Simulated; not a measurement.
# LaSi2Ru3: elastic constants, part 2 of 4

The task, for LaSi2Ru3: find the equilibrium cell, tighten the relaxation for response calculations and compute the elastic constants.

DFT PBE, scalar-relativistic, plane waves, PAW. The steps go on from the part before.

## 3. Full relaxation

Input file input.yaml:

```yaml
crystal:
  lattice:
    - [5.7992682549, 0.0, 0.0]
    - [-2.8996341274, 5.0223136321, 0.0]
    - [0.0, 0.0, 3.49226]
  atoms:
    - { symbol: La, position: [0.0, 0.0, 0.0] }
    - { symbol: Si, position: [0.33333333, 0.66666667, 0.0] }
    - { symbol: Si, position: [0.66666667, 0.33333333, 0.0] }
    - { symbol: Ru, position: [0.0, 0.5, 0.5] }
    - { symbol: Ru, position: [0.5, 0.5, 0.5] }
    - { symbol: Ru, position: [0.5, 0.0, 0.5] }
basis:
  ecutwfc: 420
kpoints:
  mp_grid: { grid: [9, 9, 10] }
hamiltonian:
  xc: pbe
scf:
  occupations: { method: gaussian, width: 0.1 }
output:
  forces: true
  stress: true
  eigenvalues: true
  write_density: true
  write_potential: true
  elf: true
  volumetric_format: npy
relax:
  adjacent_minimum: "off"
  f_tol: 0.005
  max_steps: 80
  cell: { stress_tol: 0.05 }
```

Launch:

```bash
dft run input.yaml --threads 2 --pin off --max-ram 5120MiB --backend cpu --events-out ev --progress --plain --runs-dir out
```

What it wrote:

```text
Warning: RAYON_NUM_THREADS=2 ignored (pool sized by the plan → 2); use --threads N
Engine: dft, x86_64-unknown-linux-gnu
Pseudopotentials: kind: paw
Pseudopotential: La, paw, valence charge 11, recommended cutoff 420 eV (normal), La.paw
Pseudopotential: Si, paw, valence charge 4, recommended cutoff 420 eV (normal), Si.paw
Pseudopotential: Ru, paw, valence charge 16, recommended cutoff 420 eV (normal), Ru.paw
Functional definition: PBE
  parameter kappa = 0.804
  parameter beta = 0.06672455060314922
  exchange = pbe_x(kappa = kappa, mu = beta*pi^2/3)
  correlation = pbe_c(beta = beta)
Crystal: 6 atoms, lattice volume = 101.715 Å³
Basis set: ecut = 420 eV, 1979 PW (Γ), exchange–correlation on 80×80×48 points (8 copies of the dense FFT grid, shifted against one another)
Bands: 41, of which v1, the nominal top of the filled ones, is band 34 counted from 1 (33 counted from 0)
Symmetry: 24 space group operations
Space group: P6/mmm (ITA 191), of the structure as read, at distance tolerance 4.7e-5 Å
k-points: 72 of 810
Non-local potential: La, projectors of the file, l = 0: 3, l = 1: 2, l = 2: 2, l = 3: 3
Non-local potential: Si, projectors of the file, l = 0: 2, l = 1: 2, l = 2: 2
Non-local potential: Ru, projectors of the file, l = 0: 3, l = 1: 2, l = 2: 2, l = 3: 1
PAW form: soft (Blöchl's): semilocal exchange-correlation on the pseudo side does not see the compensation charge
PAW one-centre angular grid: La, 590 points (default); XC on 64 Gauss nodes
PAW one-centre angular grid: Si, 110 points (default); XC on 64 Gauss nodes
PAW one-centre angular grid: Ru, 590 points (default); XC on 64 Gauss nodes
Initial density: superposition of atomic densities (neutral atoms: chi_scale 0, normalization atom), corrected by the library's trained network
Initial wavefunctions: pseudopotential atomic-orbital guess
Functional: x = pbe(κ = 0.804, μ = 0.2195149727645171), c = pbe(β = 0.06672455060314922)
SCF iter   1: F=—  HF=-25161.548810 eV  |F-HF|=—  |Δ(HF+E_count)|=         —  Δρ=4.75e-3  dr2=1.69e-2  ethr=1.77e-3  ⟨swp⟩=5.1  Hψ=10317  notcnv=0
preconditioner: auto → Kerker (q_TF=auto, 2.545 Å⁻¹)  [metal: Δε(μ)=0.016 eV  Ē_g=6.821 eV  σ=0.100 eV  W_gap=0.09  n_scr=32 (ndim 8)  ℏωp=23.6 eV  f_vac=0.000  D(μ)=5.03/eV (n_scr^D=44)]
SCF iter   2: F=—  HF=-25161.547183 eV  |F-HF|=—  |Δ(HF+E_count)|=   1.63e-3  Δρ=2.14e-3  dr2=4.49e-3  ethr=2.53e-5  ⟨swp⟩=2.2  Hψ=5274  notcnv=0
SCF iter   3: F=—  HF=-25161.546317 eV  |F-HF|=—  |Δ(HF+E_count)|=   8.67e-4  Δρ=6.87e-4  dr2=4.88e-4  ethr=6.70e-6  ⟨swp⟩=2.4  Hψ=4422  notcnv=0
SCF iter   4: F=—  HF=-25161.546237 eV  |F-HF|=—  |Δ(HF+E_count)|=   7.99e-5  Δρ=1.87e-4  dr2=4.02e-5  ethr=7.29e-7  ⟨swp⟩=2.3  Hψ=4112  notcnv=0  defer=1
SCF iter   5: F=—  HF=-25161.546319 eV  |F-HF|=—  |Δ(HF+E_count)|=   8.20e-5  Δρ=5.22e-5  dr2=1.57e-6  ethr=5.99e-8  ⟨swp⟩=2.0  Hψ=4040  notcnv=0  defer=2
SCF iter   6: F=-25161.546319 eV  HF=-25161.546319 eV  |F-HF|=5.28e-9  |Δ(HF+E_count)|=   1.53e-7  Δρ=8.38e-6  dr2=5.62e-8  ethr=1.49e-10  ⟨swp⟩=12.5  Hψ=23951  notcnv=0
SCF 1 converged in 6 iterations: F = -25161.546319 eV  dr2 = 5.62e-8
relax step   1: F+E_penalty+E_count = -25161.54631898 eV  Δ(F+E_penalty+E_count) = +0.000e0 eV  max|allowed force component| = 1.187e-16 eV/Å  Δτ_max = 0.0000 Å  P = -0.499 GPa  Ω = 101.715 Å³  (6 SCF iters, dr2 threshold 1.00e-7 eV, accepted)
Crystal: 6 atoms, lattice volume = 100.564 Å³
Basis set: ecut = 420 eV, 1955 PW (Γ), exchange–correlation on 80×80×48 points (8 copies of the dense FFT grid, shifted against one another)
Initial density: handed on by an earlier stage of this run
Initial wavefunctions: those handed on with the density
iter 1 solved again at ethr=2.87e-5 eV; its pass at ethr=3.10e-3 eV (dr2=1.92e-2 eV) is discarded
SCF iter   1: F=—  HF=-25161.565608 eV  |F-HF|=—  |Δ(HF+E_count)|=         —  Δρ=5.06e-3  dr2=1.89e-2  ethr=2.87e-5  ⟨swp⟩=1.2  Hψ=16083  notcnv=0
preconditioner: auto → Kerker (q_TF=auto, 2.550 Å⁻¹)  [metal: Δε(μ)=0.016 eV  Ē_g=6.862 eV  σ=0.100 eV  W_gap=0.09  n_scr=32 (ndim 8)  ℏωp=23.7 eV  f_vac=0.000  D(μ)=5.55/eV (n_scr^D=56)]
SCF iter   2: F=—  HF=-25161.563108 eV  |F-HF|=—  |Δ(HF+E_count)|=   2.50e-3  Δρ=2.04e-3  dr2=2.63e-3  ethr=2.82e-5  ⟨swp⟩=1.0  Hψ=2954  notcnv=0
SCF iter   3: F=—  HF=-25161.562786 eV  |F-HF|=—  |Δ(HF+E_count)|=   3.22e-4  Δρ=4.74e-4  dr2=1.05e-4  ethr=3.93e-6  ⟨swp⟩=2.2  Hψ=4112  notcnv=0
SCF iter   4: F=—  HF=-25161.562880 eV  |F-HF|=—  |Δ(HF+E_count)|=   9.46e-5  Δρ=6.54e-5  dr2=3.35e-6  ethr=1.56e-7  ⟨swp⟩=2.1  Hψ=4694  notcnv=0
iter 5 did not close the SCF: its close was put off for the readings that it lacked (scf_convergence_deferred on its scf_iter line)
SCF iter   5: F=-25161.562880 eV  HF=-25161.562880 eV  |F-HF|=2.01e-7  |Δ(HF+E_count)|=   1.26e-7  Δρ=1.85e-5  dr2=4.32e-7  ethr=4.99e-9  ⟨swp⟩=2.0  Hψ=4221  notcnv=0
SCF iter   6: F=-25161.562880 eV  HF=-25161.562880 eV  |F-HF|=4.39e-9  |Δ(HF+E_count)|=   2.59e-8  Δρ=5.11e-6  dr2=2.36e-8  ethr=6.45e-10  ⟨swp⟩=8.4  Hψ=22655  notcnv=0
SCF 2 converged in 6 iterations: F = -25161.562880 eV  dr2 = 2.36e-8
relax step   2: F+E_penalty+E_count = -25161.56288001 eV  Δ(F+E_penalty+E_count) = -1.656e-2 eV  max|allowed force component| = 1.665e-16 eV/Å  Δτ_max = 0.0000 Å  P = +1.277 GPa  Ω = 100.564 Å³  energy of the carried Pulay correction = +3.108e-4 eV  (6 SCF iters, dr2 threshold 6.00e-7 eV, accepted)
Crystal: 6 atoms, lattice volume = 100.625 Å³
Basis set: ecut = 420 eV, 1981 PW (Γ), exchange–correlation on 80×80×48 points (8 copies of the dense FFT grid, shifted against one another)
iter 1 solved again at ethr=2.24e-5 eV; its pass at ethr=3.10e-3 eV (dr2=1.50e-2 eV) is discarded
SCF iter   1: F=—  HF=-25161.575586 eV  |F-HF|=—  |Δ(HF+E_count)|=         —  Δρ=5.85e-3  dr2=1.41e-2  ethr=2.24e-5  ⟨swp⟩=1.8  Hψ=17366  notcnv=0
preconditioner: auto → Kerker (q_TF=auto, 2.549 Å⁻¹)  [metal: Δε(μ)=0.025 eV  Ē_g=6.861 eV  σ=0.100 eV  W_gap=0.14  n_scr=26 (ndim 8)  ℏωp=23.7 eV  f_vac=0.000  D(μ)=5.75/eV (n_scr^D=56)]
SCF iter   2: F=—  HF=-25161.573262 eV  |F-HF|=—  |Δ(HF+E_count)|=   2.32e-3  Δρ=2.66e-3  dr2=2.89e-3  ethr=2.11e-5  ⟨swp⟩=1.0  Hψ=2952  notcnv=0
SCF iter   3: F=—  HF=-25161.572850 eV  |F-HF|=—  |Δ(HF+E_count)|=   4.12e-4  Δρ=5.18e-4  dr2=1.37e-4  ethr=4.32e-6  ⟨swp⟩=1.9  Hψ=4643  notcnv=0
SCF iter   4: F=—  HF=-25161.572914 eV  |F-HF|=—  |Δ(HF+E_count)|=   6.33e-5  Δρ=7.63e-5  dr2=5.10e-6  ethr=2.05e-7  ⟨swp⟩=2.0  Hψ=4214  notcnv=0
iter 5 did not close the SCF: its close was put off for the readings that it lacked (scf_convergence_deferred on its scf_iter line)
SCF iter   5: F=-25161.572913 eV  HF=-25161.572913 eV  |F-HF|=5.33e-8  |Δ(HF+E_count)|=   4.44e-7  Δρ=1.80e-5  dr2=3.57e-7  ethr=7.61e-9  ⟨swp⟩=2.3  Hψ=4672  notcnv=0
SCF iter   6: F=-25161.572913 eV  HF=-25161.572913 eV  |F-HF|=1.42e-9  |Δ(HF+E_count)|=   8.31e-9  Δρ=5.20e-6  dr2=3.02e-8  ethr=5.33e-10  ⟨swp⟩=8.6  Hψ=23091  notcnv=0
SCF 3 converged in 6 iterations: F = -25161.572913 eV  dr2 = 3.02e-8
relax step   3: F+E_penalty+E_count = -25161.57291320 eV  Δ(F+E_penalty+E_count) = -1.003e-2 eV  max|allowed force component| = 5.378e-17 eV/Å  Δτ_max = 0.0000 Å  P = +0.837 GPa  Ω = 100.625 Å³  energy of the carried Pulay correction = +2.843e-4 eV  (6 SCF iters, dr2 threshold 6.00e-7 eV, accepted)
[... 11 lines left out ...]
relax step   4: F+E_penalty+E_count = -25161.57557279 eV  Δ(F+E_penalty+E_count) = -2.660e-3 eV  max|allowed force component| = 1.141e-16 eV/Å  Δτ_max = 0.0000 Å  P = -0.054 GPa  Ω = 101.216 Å³  energy of the carried Pulay correction = +1.250e-4 eV  (6 SCF iters, dr2 threshold 6.00e-7 eV, accepted)
[... 12 lines left out ...]
relax step   5: F+E_penalty+E_count = -25161.57587012 eV  Δ(F+E_penalty+E_count) = -2.973e-4 eV  max|allowed force component| = 1.172e-16 eV/Å  Δτ_max = 0.0000 Å  P = +0.005 GPa  Ω = 101.160 Å³  energy of the carried Pulay correction = +1.393e-4 eV  (6 SCF iters, dr2 threshold 7.13e-8 eV, accepted)
Basis set: ecut = 420 eV, 1957 PW (Γ), exchange–correlation on 80×80×50 points (8 copies of the dense FFT grid, shifted against one another)
Initial wavefunctions: pseudopotential atomic-orbital guess (no wavefunctions were taken with the density)
iter 1 solved again at ethr=5.33e-7 eV; its pass at ethr=3.10e-3 eV (dr2=3.57e-4 eV) is discarded
SCF iter   1: F=—  HF=-25161.575730 eV  |F-HF|=—  |Δ(HF+E_count)|=         —  Δρ=8.92e-5  dr2=7.61e-7  ethr=5.33e-7  ⟨swp⟩=3.1  Hψ=18903  notcnv=0
preconditioner: auto → Kerker (q_TF=auto, 2.547 Å⁻¹)  [metal: Δε(μ)=0.013 eV  Ē_g=6.842 eV  σ=0.100 eV  W_gap=0.08  n_scr=32 (ndim 8)  ℏωp=23.6 eV  f_vac=0.000  D(μ)=5.78/eV (n_scr^D=56)]
SCF iter   2: F=—  HF=-25161.575717 eV  |F-HF|=—  |Δ(HF+E_count)|=   1.25e-5  Δρ=4.26e-5  dr2=1.34e-7  ethr=1.14e-9  ⟨swp⟩=2.3  Hψ=4854  notcnv=0
SCF iter   3: F=—  HF=-25161.575720 eV  |F-HF|=—  |Δ(HF+E_count)|=   2.64e-6  Δρ=7.08e-6  dr2=7.63e-9  ethr=2.00e-10  ⟨swp⟩=2.1  Hψ=4698  notcnv=0
SCF iter   4: F=—  HF=-25161.575720 eV  |F-HF|=—  |Δ(HF+E_count)|=   6.16e-8  Δρ=6.99e-7  dr2=1.71e-10  ethr=1.14e-11  ⟨swp⟩=2.2  Hψ=5030  notcnv=0
iter 5 did not close the SCF: its close was put off for the readings that it lacked (scf_convergence_deferred on its scf_iter line)
SCF iter   5: F=-25161.575720 eV  HF=-25161.575720 eV  |F-HF|=3.64e-12  |Δ(HF+E_count)|=  2.55e-11  Δρ=1.15e-7  dr2=1.38e-11  ethr=1.00e-12  ⟨swp⟩=1.3  Hψ=3004  notcnv=0
SCF iter   6: F=-25161.575720 eV  HF=-25161.575720 eV  |F-HF|=0.00e0  |Δ(HF+E_count)|=    0.00e0  Δρ=4.16e-8  dr2=2.38e-12  ethr=1.00e-12  ⟨swp⟩=5.6  Hψ=14272  notcnv=0
SCF 6 converged in 6 iterations: F = -25161.575720 eV  dr2 = 2.38e-12
relax step   6: F+E_penalty+E_count = -25161.57571978 eV  Δ(F+E_penalty+E_count) = +1.503e-4 eV  max|allowed force component| = 5.378e-17 eV/Å  Δτ_max = 0.0000 Å  P = +0.006 GPa  Ω = 101.160 Å³  stress off target by 1.95e-2 GPa  SCF on the basis re-selected at this cell (its energy is not comparable with the rows above)  (6 SCF iters)
basis re-selected at this cell: Δ(F+E_penalty+E_count) = +1.503e-4 eV, ΔP = +0.001 GPa vs the last step (what re-selecting the basis moved, of the pressure what is left beyond the Pulay correction that the steps carried, after the strain that the cell walked since its last selection, with what the two solves' SCF thresholds leave and, on support functions, any second-order correction that the steps lacked; it is no measure of the basis error at this ecutwfc). The dense FFT grid was sized anew with the basis: this SCF ran on 40×40×25 points, the steps before it on 40×40×24, so part of this shift can come from that change (see relax.cell in the input reference). This SCF's stress stands 1.95e-2 GPa from its target on what of the cell is left free (relax.cell.stress_tol is 5.00e-2 GPa) and its largest allowed force component is 5.38e-17 eV/Å (relax.f_tol is 5.00e-3 eV/Å): within both
SCF converged after 6 iterations
Free energy (F): -25161.575720 eV
Harris-Foulkes:  -25161.575720 eV  (|F-HF|=0.00e0)
Internal energy: -25161.546804 eV  (E = F + TS)
E sigma→0 (E₀):  -25161.561262 eV
Entropy (-TS):   -0.028916 eV (-4.819 meV/atom)
Fermi energy:    15.904712 eV
--- Per-component energies (eV) ---
  E_band       = -385.239342
  E_kinetic    = 1828.560823
  E_local      = -5955.023025  (includes V_loc(G=0)·N_el)
  E_nonlocal   = 1180.200707
  E_hartree    = 2131.502892
  E_xc         = -825.531262
  E_vxc        = -964.232636  (∫ρ·V_xc dr)
  E_paw        = -16826.976924  (= ΣΔE_a)
  E_vpaw       = -737.750443  (= ΣTr[D̂ρ^β])
  E_aug_tail   = -0.000477  (compensation charges beyond the density's cutoff)
  E_ewald      = -6694.279539
  E_smearing   = -0.028916  (= −TS)
  E_closure    = -0.000000  (closes the sum)
  Σ components = -25161.575720   (vs F -25161.575720, Δ=0.00e0)
--- Forces (eV/Å), atoms counted from 1 ---
  atom   1  La     0.00000000     0.00000000     0.00000000
  atom   2  Si     0.00000000    -0.00000000    -0.00000000
  atom   3  Si    -0.00000000     0.00000000     0.00000000
  atom   4  Ru    -0.00000000    -0.00000000     0.00000000
  atom   5  Ru     0.00000000    -0.00000000     0.00000000
  atom   6  Ru     0.00000000     0.00000000     0.00000000
  max |Σ_I F_I| component: 1.85e-17 eV/Å
--- Stress (GPa, compression-positive) ---
       -0.000272       0.000000      -0.000000
        0.000000      -0.000272       0.000000
        0.000000       0.000000       0.019467
  P = ⅓ Tr σ = 0.0063 GPa (0.063 kbar)
--- Band table (eV; the first three rows and the last of 72) ---
  k-point 0: bands = ["-56.0871", "-56.0430", "-56.0430", "-26.6080", "-26.2495", "-26.2495", "-26.1732", "-26.1186", "-26.1186", "-25.8454", "-25.8454", "-25.7216", "-15.9571", "0.2289", "0.2289", "0.7567", "5.5457", "9.4404", "10.4421", "10.4421", "10.8742", "11.3575", "12.6826", "12.9898", "12.9898", "13.6394", "13.6394", "15.4890", "15.4890", "15.6263", "15.6263", "15.9795", "15.9795", "16.0439", "16.4692", "17.7093", "17.7984", "18.4069", "18.4069", "18.7474", "18.7474"]
  k-point 1: bands = ["-56.0870", "-56.0429", "-56.0429", "-26.6074", "-26.2493", "-26.2493", "-26.1766", "-26.1213", "-26.1213", "-25.8451", "-25.8451", "-25.7214", "-15.9470", "0.2384", "0.2384", "0.6416", "5.6797", "9.0566", "10.5894", "10.5894", "11.2894", "11.3621", "12.8324", "13.0270", "13.0270", "13.4355", "13.4355", "15.4064", "15.4064", "15.6393", "15.6393", "15.9744", "16.1922", "16.1922", "16.1961", "17.7109", "17.9675", "18.4156", "18.4156", "18.5408", "18.5408"]
  k-point 2: bands = ["-56.0866", "-56.0427", "-56.0427", "-26.6058", "-26.2488", "-26.2488", "-26.1854", "-26.1282", "-26.1282", "-25.8445", "-25.8445", "-25.7209", "-15.9204", "0.2634", "0.2634", "0.3545", "6.0698", "8.4625", "11.0160", "11.0160", "11.0338", "12.2510", "13.0275", "13.0275", "13.1274", "13.1274", "13.1932", "15.2644", "15.2644", "15.6430", "15.6736", "15.6736", "15.8047", "16.4054", "16.4054", "17.7151", "18.0126", "18.0126", "18.3022", "18.5243", "18.5243"]
  k-point 71: bands = ["-56.0639", "-56.0639", "-56.0421", "-26.4159", "-26.4159", "-26.2171", "-26.1773", "-26.1773", "-26.1464", "-25.8752", "-25.7928", "-25.7928", "-15.8508", "-0.2842", "0.3218", "0.3218", "7.9362", "7.9362", "10.9035", "10.9035", "11.6719", "12.8636", "12.8636", "13.3265", "13.3705", "13.3705", "13.4534", "14.9480", "14.9480", "15.1563", "15.1563", "15.3232", "15.3232", "15.4689", "15.8001", "16.0177", "17.1465", "18.6867", "18.6867", "18.6914", "18.7128"]
--- Relaxed structure (5 steps of the walk, 5 accepted, 1 SCFs on fresh bases) ---
  F+E_penalty+E_count = -25161.57571978 eV   max|allowed force component| = 5.378e-17 eV/Å   (the final SCF, on the basis selected at the relaxed cell)
  cell:  # Å, volume = 101.1602 Å³
    - [5.697838331088896, -2.8362465160716192e-11, 6.829277706870744e-30]
    - [-2.848919165519885, 4.934472741393895, -1.1879427395982526e-18]
    - [7.2042569418669e-34, -8.2603461585116545e-19, 3.5979816124571524]
  atoms:
    - { symbol: La, position: [4.000048962125627e-35, 1.0352483944924009e-35, 3.5903988846108444e-38] }
    - { symbol: Si, position: [0.3333333333333333, 0.6666666666666665, 1.4444474582904269e-34] }
    - { symbol: Si, position: [0.6666666666666666, 0.3333333333333333, -1.6851887013388314e-34] }
    - { symbol: Ru, position: [4.1850196522368324e-20, 0.5, 0.5] }
    - { symbol: Ru, position: [0.5, 0.49999999999999994, 0.5] }
    - { symbol: Ru, position: [0.5, 2.8668317038791967e-28, 0.5] }
```

It took 2.1 min on 2 threads of AMD EPYC (Zen 3), shared host; peak memory 0.59 GiB.

The steps of the relaxation:

| step | E - E(step 1) (eV/cell) | largest force component (eV/Å) | pressure (GPa) | volume (Å³) |
| --- | --- | --- | --- | --- |
| 1 | 0.0000 | 0.0000 | -0.50 | 101.71 |
| 2 | -0.0166 | 0.0000 | 1.28 | 100.56 |
| 3 | -0.0266 | 0.0000 | 0.84 | 100.63 |
| 4 | -0.0293 | 0.0000 | -0.05 | 101.22 |
| 5 | -0.0296 | 0.0000 | 0.01 | 101.16 |
| 6 | -0.0294 | 0.0000 | 0.01 | 101.16 |

Step 1 is the start. Step 6 repeats the geometry before it on a plane-wave basis chosen anew for that cell, so its energy need not be comparable with the rows above.

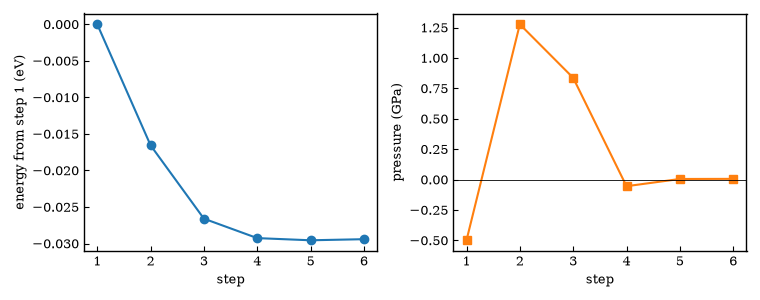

Energy and pressure along the relaxation.

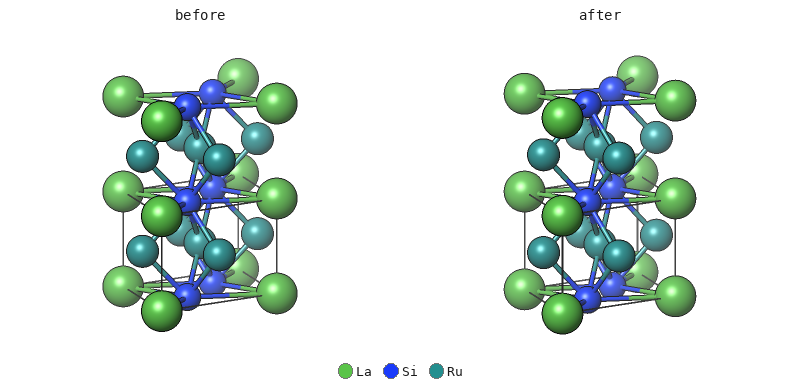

Before and after, at one scale.

|  | before | after | change |
| --- | --- | --- | --- |
| a (Å) | 5.799 | 5.698 | -1.7 % |
| b (Å) | 5.799 | 5.698 | -1.7 % |
| c (Å) | 3.492 | 3.598 | +3.0 % |
| volume (Å³/atom) | 16.95 | 16.86 | -0.5 % |
| shortest distance (Å) | 2.419 | 2.438 | +0.8 % |
| space group (0.01 Å) | P6/mmm | P6/mmm | same |

The run keeps the 24 symmetry operations of the start, so it could not have lowered the symmetry.

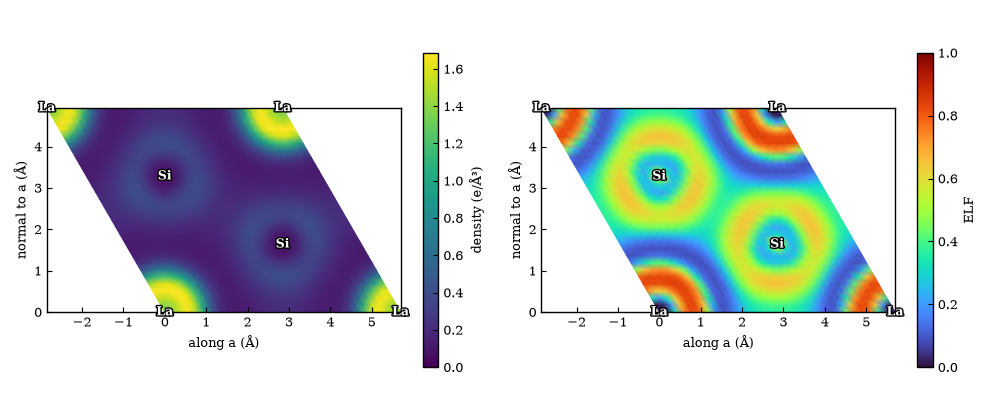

Density (left) and ELF (right) in a lattice plane of the grid's cell (edges 5.70 and 5.70 Å, at 0.000 of the third edge), which holds La and Si. Only atoms in the plane are labelled. Both are smooth fields of the valence electrons: close to the nuclei they are not physical.

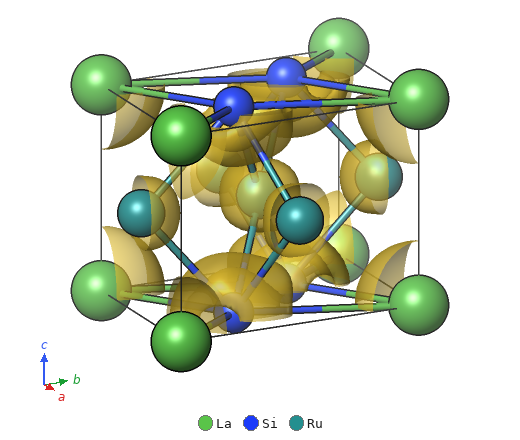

Surface of ELF = 0.61, drawn in one cell.

Outside the cores ELF peaks at 0.68 beside Si, off the lines to its neighbours, 1.0 Å from Si; 0.67 on the Si–Ru line, 0.9 Å from Si.

[end of part 2 of 4]
